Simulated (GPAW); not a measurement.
The N K edge of atom 1 in Li2HN (R3m), with 1 H at 1.03 Å, 1 Li at 2.07 Å, 3 Li at 2.09 Å and 3 Li at 2.29 Å (distorted cubic, site symmetry 3m), was computed in 3 ways: full core hole (charged cell), half core hole and no core hole. Program and functional: GPAW, LDA, Gaussian full width 0.9 eV up to 4 eV, rising linearly to 3.5 eV at 25 eV; cells of 4 and 32 atoms (the run without a hole in the smaller).

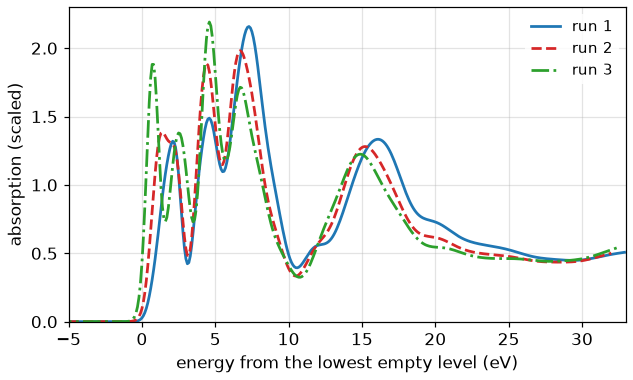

Each run is counted from its own lowest empty level or Fermi level and scaled to a mean of 1 over its first 20 eV.

**Question.** Which run is which?

Run 1: no core hole (area from −2 to 6 eV 5.5, main maxima 2.1 eV (1.32), 4.6 eV (1.49), 7.3 eV (2.16) and 16.1 eV (1.33)). Run 2: half core hole (area from −2 to 6 eV 6.8, main maxima 1.4 eV (1.39), 4.4 eV (1.89), 6.7 eV (1.98) and 15.2 eV (1.28)). Run 3: full core hole (charged cell) (area from −2 to 6 eV 7.9, main maxima 0.7 eV (1.88), 2.5 eV (1.38), 4.6 eV (2.19) and 6.7 eV (1.71)). With each curve scaled to its own mean, the area from −2 to 6 eV with the hole is 7.9 against 5.5, and the centre of weight from −1 to 20 eV moves by -1.1 eV: the hole pulls the absorber's empty states down.

Wall times in the study that this comes from, which may hold more runs than are used here (GPAW, LDA, Li2HN, cutoff 500 eV), all on 4 MPI ranks of Arm Neoverse V2, shared host:

| run | atoms | k-mesh | spectrum's k-mesh | empty bands | core hole | wall time |
| --- | --- | --- | --- | --- | --- | --- |
| SCF | 4 | 8×8×8 | – | – | – | 5.4 s |
| core-level spectrum | 4 | 8×8×8 | 6×6×6 | 24 | – | 27 s |
| core-level spectrum | 32 | 3×3×3 | 3×3×3 | 165 | FCH | 2.3 min |
| core-level spectrum | 32 | 3×3×3 | 3×3×3 | 165 | HCH | 2.2 min |

[Hosts, paths, dates, database ids (printed as entryN), source tags and the programs' standing remarks are cut or masked in the printed files.]

[Lists of maxima count a maximum above −3 eV only where it reaches 4 % of the highest in the window and stands out from its surroundings by 2 % of it (1.5 % where it reaches 55 %); shoulders and weaker maxima are passed over, and of the rest the first, up to two pre-edge ones and the few strongest are named.]
